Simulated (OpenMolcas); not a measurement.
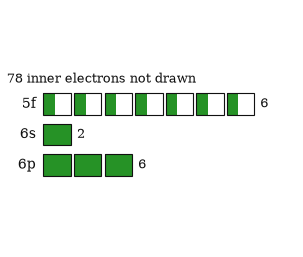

*The outer shells of the leading configuration of the lowest level: a box for each of the 2l + 1 orbitals, shaded by the share of the shell that is filled, with the electron count at the right.*

# Multiconfigurational calculation: Cm⁴⁺ (part 1 of 2)

Cm⁴⁺. Computed at this level: state-averaged CASSCF, active space 6 electrons in the shell 5f, basis ANO-RCC-VQZP, DKH2 scalar Hamiltonian, spin-orbit coupling by RASSI with atomic mean-field integrals (OpenMolcas).

Input:
```
&GATEWAY
Coord
1

Cm 0.0 0.0 0.0
Basis=ANO-RCC-VQZP
Group=XYZ
NoMove
AngMom=0.0 0.0 0.0
AMFI
&SEWARD
&RASSCF
FileOrb=start.orb
Symmetry=1
Spin=7
nActEl=6 0 0
Inactive=21 22
Ras2=0 7
CIRoot=7 7 1
SDav=7
CIMx=300
Iter=120 100
PrWF=0.3
OrbListing=Nothing
MaxOrb=0
Atom
>>> COPY $Project.JobIph JOB001
&RASSCF
FileOrb=start.orb
Symmetry=1
Spin=5
nActEl=6 0 0
Inactive=21 22
Ras2=0 7
CIRoot=132 132 1
SDav=140
CIMx=300
Iter=120 100
PrWF=0.3
OrbListing=Nothing
MaxOrb=0
Atom
CIOnly
>>> COPY $Project.JobIph JOB002
&RASSCF
FileOrb=start.orb
Symmetry=1
Spin=3
nActEl=6 0 0
Inactive=21 22
Ras2=0 7
CIRoot=132 132 1
SDav=588
CIMx=300
Iter=120 100
PrWF=0.3
OrbListing=Nothing
MaxOrb=0
Atom
CIOnly
>>> COPY $Project.JobIph JOB003
&RASSCF
FileOrb=start.orb
Symmetry=1
Spin=1
nActEl=6 0 0
Inactive=21 22
Ras2=0 7
CIRoot=132 132 1
SDav=490
CIMx=300
Iter=120 100
PrWF=0.3
OrbListing=Nothing
MaxOrb=0
Atom
CIOnly
>>> COPY $Project.JobIph JOB004
&RASSI
NrOfJobIphs=3 7 94 91
1 2 3 4 5 6 7
1 2 3 4 5 6 7 8 9 10 11 12 13 14 15 16 17 18 19 20 21 22 23 24 25 26 27
28 29 30 31 32 33 34 35 36 37 38 39 40 41 42 43 44 45 46 47 48 49 50 51
52 53 54 55 56 57 58 59 60 61 62 63 64 65 66 67 68 69 70 71 72 73 74 75
76 77 78 79 80 81 82 83 84 85 86 87 88 89 90 91 92 93 94
1 2 3 4 5 6 7 8 9 10 11 12 13 14 15 16 17 18 19 20 21 22 23 24 25 26 27
28 29 30 31 32 33 34 35 36 37 38 39 40 41 42 43 44 45 46 47 48 49 50 51
52 53 54 55 56 57 58 59 60 61 62 63 64 65 66 67 68 69 70 71 72 73 74 75
76 77 78 79 80 81 82 83 84 85 86 87 88 89 90 91
IphNames
JOB001
JOB002
JOB003
EJob
SpinOrbit
DIPRint=1.0
SOCoupling=1000.0
Subsets=2
Property=9
'ANGMOM' 1 'ANGMOM' 2 'ANGMOM' 3 'MLTPL  1' 1 'MLTPL  1' 2 'MLTPL  1' 3
'AMFI' 1 'AMFI' 2 'AMFI' 3
SOProperty=3
'ANGMOM' 1 'ANGMOM' 2 'ANGMOM' 3
```

The file start.orb holds starting orbitals from an earlier step. A driver script formed the levels outside the program, from RASSI's spin-orbit matrix and the active-space energies, averaged over the components of each term or state.

Run as:
```bash
OMP_NUM_THREADS=1 MOLCAS_MEM=2252 MOLCAS_PROJECT=a pymolcas a.inp > a.log  # once for each step of the input, in one work folder
```

Output (extracts):
```
--- SEWARD ---
Basis set label: CM.ANO-RCC...10S9P7D5F3G2H.

      Electronic valence basis set:
      ------------------
      Associated Effective Charge  96.000000 au
      Associated Actual Charge     96.000000 au
      Nuclear Model: Point charge

      Shell  nPrim  nBasis  Cartesian Spherical Contaminant
         s      26      10        X
         p      23       9        X
         d      17       7                 X
         f      13       5                 X
         g       5       3                 X
         h       3       2                 X
                  Relativistic Douglas-Kroll-Hess integrals:
                    - DKH order of Hamiltonian: 2
                    - DKH order of Properties : 0
                  Atomic mean-field integrals
--- RASSCF ---
Wave function specifications:
      -----------------------------

      Number of closed shell electrons          86
      Number of electrons in active shells       6
      Max number of holes in RAS1 space          0
      Max nr of electrons in RAS3 space          0
      Number of inactive orbitals               43
      Number of active orbitals                  7
      Number of secondary orbitals             106
      Spin quantum number                      3.0
      State symmetry                             1
Orbital specifications:
      -----------------------

      Symmetry species                           1   2
                                                ag  au
      Frozen orbitals                            0   0
      Inactive orbitals                         21  22
      Active orbitals                            0   7
      RAS1 orbitals                              0   0
      RAS2 orbitals                              0   7
      RAS3 orbitals                              0   0
      Secondary orbitals                        51  55
      Deleted orbitals                           0   0
      Number of basis functions                 72  84
      Number of CSFs                             7
      Number of root(s) required                 7
      Iter CI   SX   CI       RASSCF       Energy    max ROT     max BLB   max BLB  Level Ln srch  Step   QN
          iter iter root      energy       change     param      element    value   shift minimum  type update
 Nr of preliminary CI iterations:   1
      Total energies have been shifted. Add               -31000.00 au
        1   1    2    0  -188.51305294    0.00E+00  -8.01E-09   21  25 1 -1.89E-07   0.00   0.00    SX    NO
        2   1    2    0  -188.51305294   -9.09E-11  -5.93E-09   21  25 1 -3.04E-08   0.00   0.00    SX    NO
        3   1    1    0  -188.51305294   -7.28E-12   0.00E+00   21  25 1 -3.17E-08   0.00   0.00    SX    NO
        4   1    1    0  -188.51305294    7.28E-12   0.00E+00   21  25 1 -3.17E-08   0.00   0.00    SX    NO
      Convergence after  4 iterations
        5   1    1    0  -188.51305294   -7.28E-12   0.00E+00   21  25 1 -3.17E-08   0.00   0.00    SX    NO
      Natural orbitals and occupation numbers for root  1
      sym 2:  -0.000000   1.000000   1.000000   1.000000   1.000000   1.000000   1.000000
      Natural orbitals and occupation numbers for root  2
      sym 2:   1.000000   1.000000   1.000000   0.000000   1.000000   1.000000   1.000000
      Natural orbitals and occupation numbers for root  3
      sym 2:   1.000000   1.000000   1.000000   1.000000  -0.000000   1.000000   1.000000
::    RASSCF root number  1 Total energy: -31188.51305295
::    RASSCF root number  2 Total energy: -31188.51305294
::    RASSCF root number  3 Total energy: -31188.51305294
::    RASSCF root number  4 Total energy: -31188.51305294
::    RASSCF root number  5 Total energy: -31188.51305294
::    RASSCF root number  6 Total energy: -31188.51305294
::    RASSCF root number  7 Total energy: -31188.51305294
--- RASSCF ---
Wave function specifications:
      -----------------------------

      Number of closed shell electrons          86
      Number of electrons in active shells       6
      Max number of holes in RAS1 space          0
      Max nr of electrons in RAS3 space          0
      Number of inactive orbitals               43
      Number of active orbitals                  7
      Number of secondary orbitals             106
      Spin quantum number                      2.0
      State symmetry                             1
Orbital specifications:
      -----------------------

      Symmetry species                           1   2
                                                ag  au
      Frozen orbitals                            0   0
      Inactive orbitals                         21  22
      Active orbitals                            0   7
      RAS1 orbitals                              0   0
      RAS2 orbitals                              0   7
      RAS3 orbitals                              0   0
      Secondary orbitals                        51  55
      Deleted orbitals                           0   0
      Number of basis functions                 72  84
      Number of CSFs                           140
      Number of root(s) required               132
      Iter CI   SX   CI       RASSCF       Energy    max ROT     max BLB   max BLB  Level Ln srch  Step   QN
          iter iter root      energy       change     param      element    value   shift minimum  type update
 Nr of preliminary CI iterations:   1
        1   1    0    0-31188.34356178    0.00E+00   0.00E+00   26  45 2 -1.08E-02*  0.00   0.00    SX    NO
      Natural orbitals and occupation numbers for root  1
      sym 2:   0.929423   0.891907   0.779626   0.780863   0.815394   0.877578   0.925210
      Natural orbitals and occupation numbers for root  2
      sym 2:   0.779914   0.778930   0.922222   0.895743   0.880106   0.815394   0.927691
      Natural orbitals and occupation numbers for root  3
      sym 2:   0.924207   0.815394   0.777992   0.910959   0.884927   0.908433   0.778087
::    RASSCF root number  1 Total energy: -31188.42089502
::    RASSCF root number  2 Total energy: -31188.42089502
::    RASSCF root number  3 Total energy: -31188.42089502
::    RASSCF root number  4 Total energy: -31188.42089502
::    RASSCF root number  5 Total energy: -31188.42089502
::    RASSCF root number  6 Total energy: -31188.40981316
::    RASSCF root number  7 Total energy: -31188.40981316
::    RASSCF root number  8 Total energy: -31188.40981316
::    RASSCF root number  9 Total energy: -31188.40981316
::    RASSCF root number 10 Total energy: -31188.40981316
::    RASSCF root number 11 Total energy: -31188.40981316
::    RASSCF root number 12 Total energy: -31188.40981316
::    RASSCF root number 13 Total energy: -31188.40981316
::    RASSCF root number 14 Total energy: -31188.40981316
::    RASSCF root number 15 Total energy: -31188.40981316
::    RASSCF root number 16 Total energy: -31188.40981316
::    RASSCF root number 17 Total energy: -31188.40981316
::    RASSCF root number 18 Total energy: -31188.40981316
::    RASSCF root number 19 Total energy: -31188.40981316
::    RASSCF root number 20 Total energy: -31188.40981316
::    RASSCF root number 21 Total energy: -31188.40981316
::    RASSCF root number 22 Total energy: -31188.40981316
::    RASSCF root number 23 Total energy: -31188.40446607
::    RASSCF root number 24 Total energy: -31188.40446607
::    RASSCF root number 25 Total energy: -31188.40446607
::    RASSCF root number 26 Total energy: -31188.40446607
::    RASSCF root number 27 Total energy: -31188.40446607
::    RASSCF root number 28 Total energy: -31188.40446607
::    RASSCF root number 29 Total energy: -31188.40446607
::    RASSCF root number 30 Total energy: -31188.40446607
--- RASSCF ---
Wave function specifications:
      -----------------------------

      Number of closed shell electrons          86
      Number of electrons in active shells       6
      Max number of holes in RAS1 space          0
      Max nr of electrons in RAS3 space          0
      Number of inactive orbitals               43
      Number of active orbitals                  7
      Number of secondary orbitals             106
      Spin quantum number                      1.0
      State symmetry                             1
Orbital specifications:
      -----------------------

      Symmetry species                           1   2
                                                ag  au
      Frozen orbitals                            0   0
      Inactive orbitals                         21  22
      Active orbitals                            0   7
      RAS1 orbitals                              0   0
      RAS2 orbitals                              0   7
      RAS3 orbitals                              0   0
      Secondary orbitals                        51  55
      Deleted orbitals                           0   0
      Number of basis functions                 72  84
      Number of CSFs                           588
      Number of root(s) required               132
      Iter CI   SX   CI       RASSCF       Energy    max ROT     max BLB   max BLB  Level Ln srch  Step   QN
          iter iter root      energy       change     param      element    value   shift minimum  type update
 Nr of preliminary CI iterations:   1
        1   1    0    0-31188.33062989    0.00E+00   0.00E+00   26  45 2 -1.22E-02*  0.00   0.00    SX    NO
      Natural orbitals and occupation numbers for root  1
      sym 2:   0.854061   0.862280   0.862280   0.854061   0.857143   0.853033   0.857143
      Natural orbitals and occupation numbers for root  2
      sym 2:   0.862280   0.857143   0.854061   0.857143   0.854061   0.862280   0.853033
      Natural orbitals and occupation numbers for root  3
      sym 2:   0.853033   0.857143   0.854061   0.862280   0.862280   0.854061   0.857143
::    RASSCF root number  1 Total energy: -31188.34386980
::    RASSCF root number  2 Total energy: -31188.34386980
::    RASSCF root number  3 Total energy: -31188.34386980
::    RASSCF root number  4 Total energy: -31188.34215613
::    RASSCF root number  5 Total energy: -31188.34215613
::    RASSCF root number  6 Total energy: -31188.34215613
::    RASSCF root number  7 Total energy: -31188.34215613
::    RASSCF root number  8 Total energy: -31188.34215613
::    RASSCF root number  9 Total energy: -31188.34215613
::    RASSCF root number 10 Total energy: -31188.34215613
::    RASSCF root number 11 Total energy: -31188.34215613
::    RASSCF root number 12 Total energy: -31188.34215613
::    RASSCF root number 13 Total energy: -31188.34215613
::    RASSCF root number 14 Total energy: -31188.34215613
::    RASSCF root number 15 Total energy: -31188.34215613
::    RASSCF root number 16 Total energy: -31188.34215613
::    RASSCF root number 17 Total energy: -31188.34215613
::    RASSCF root number 18 Total energy: -31188.34215613
::    RASSCF root number 19 Total energy: -31188.34215613
::    RASSCF root number 20 Total energy: -31188.34215613
::    RASSCF root number 21 Total energy: -31188.34215613
::    RASSCF root number 22 Total energy: -31188.34215613
::    RASSCF root number 23 Total energy: -31188.34215613
::    RASSCF root number 24 Total energy: -31188.34215613
::    RASSCF root number 25 Total energy: -31188.34215613
::    RASSCF root number 26 Total energy: -31188.34215613
::    RASSCF root number 27 Total energy: -31188.33819536
::    RASSCF root number 28 Total energy: -31188.33819536
::    RASSCF root number 29 Total energy: -31188.33819536
::    RASSCF root number 30 Total energy: -31188.33819536
--- RASSCF ---
Wave function specifications:
      -----------------------------

      Number of closed shell electrons          86
      Number of electrons in active shells       6
      Max number of holes in RAS1 space          0
      Max nr of electrons in RAS3 space          0
      Number of inactive orbitals               43
      Number of active orbitals                  7
      Number of secondary orbitals             106
      Spin quantum number                      0.0
      State symmetry                             1
Orbital specifications:
      -----------------------

      Symmetry species                           1   2
                                                ag  au
      Frozen orbitals                            0   0
      Inactive orbitals                         21  22
      Active orbitals                            0   7
      RAS1 orbitals                              0   0
      RAS2 orbitals                              0   7
      RAS3 orbitals                              0   0
      Secondary orbitals                        51  55
      Deleted orbitals                           0   0
      Number of basis functions                 72  84
      Number of CSFs                           490
      Number of root(s) required               132
      Iter CI   SX   CI       RASSCF       Energy    max ROT     max BLB   max BLB  Level Ln srch  Step   QN
          iter iter root      energy       change     param      element    value   shift minimum  type update
 Nr of preliminary CI iterations:   1
        1   1    0    0-31188.29082595    0.00E+00   0.00E+00   26  45 2 -1.49E-02*  0.00   0.00    SX    NO
      Natural orbitals and occupation numbers for root  1
      sym 2:   0.857143   0.857143   0.857143   0.857143   0.857143   0.857143   0.857143
      Natural orbitals and occupation numbers for root  2
      sym 2:   0.884306   0.849078   0.991908   0.181687   1.105370   1.016170   0.971481
      Natural orbitals and occupation numbers for root  3
      sym 2:   0.497651   1.100386   1.077335   0.724796   0.811431   0.649378   1.139023
::    RASSCF root number  1 Total energy: -31188.30954677
::    RASSCF root number  2 Total energy: -31188.30869395
::    RASSCF root number  3 Total energy: -31188.30869395
::    RASSCF root number  4 Total energy: -31188.30869395
::    RASSCF root number  5 Total energy: -31188.30869395
::    RASSCF root number  6 Total energy: -31188.30869395
::    RASSCF root number  7 Total energy: -31188.30869395
::    RASSCF root number  8 Total energy: -31188.30869395
::    RASSCF root number  9 Total energy: -31188.30869395
::    RASSCF root number 10 Total energy: -31188.30869395
::    RASSCF root number 11 Total energy: -31188.30869395
::    RASSCF root number 12 Total energy: -31188.30869395
::    RASSCF root number 13 Total energy: -31188.30869395
::    RASSCF root number 14 Total energy: -31188.30869395
::    RASSCF root number 15 Total energy: -31188.30869395
::    RASSCF root number 16 Total energy: -31188.30869395
::    RASSCF root number 17 Total energy: -31188.30869395
::    RASSCF root number 18 Total energy: -31188.30869395
::    RASSCF root number 19 Total energy: -31188.30869395
::    RASSCF root number 20 Total energy: -31188.30869395
::    RASSCF root number 21 Total energy: -31188.30869395
::    RASSCF root number 22 Total energy: -31188.30869395
::    RASSCF root number 23 Total energy: -31188.30869395
::    RASSCF root number 24 Total energy: -31188.30869395
::    RASSCF root number 25 Total energy: -31188.30869395
::    RASSCF root number 26 Total energy: -31188.30869395
::    RASSCF root number 27 Total energy: -31188.30270685
::    RASSCF root number 28 Total energy: -31188.30270685
::    RASSCF root number 29 Total energy: -31188.30270685
::    RASSCF root number 30 Total energy: -31188.30270685
```

(Continued in part 2.) Outcome of the run: converged.

Timing: the OpenMolcas run behind this took 2 min on one thread of Intel Xeon 6975P-C (Granite Rapids). The host was shared, so the time is rough.
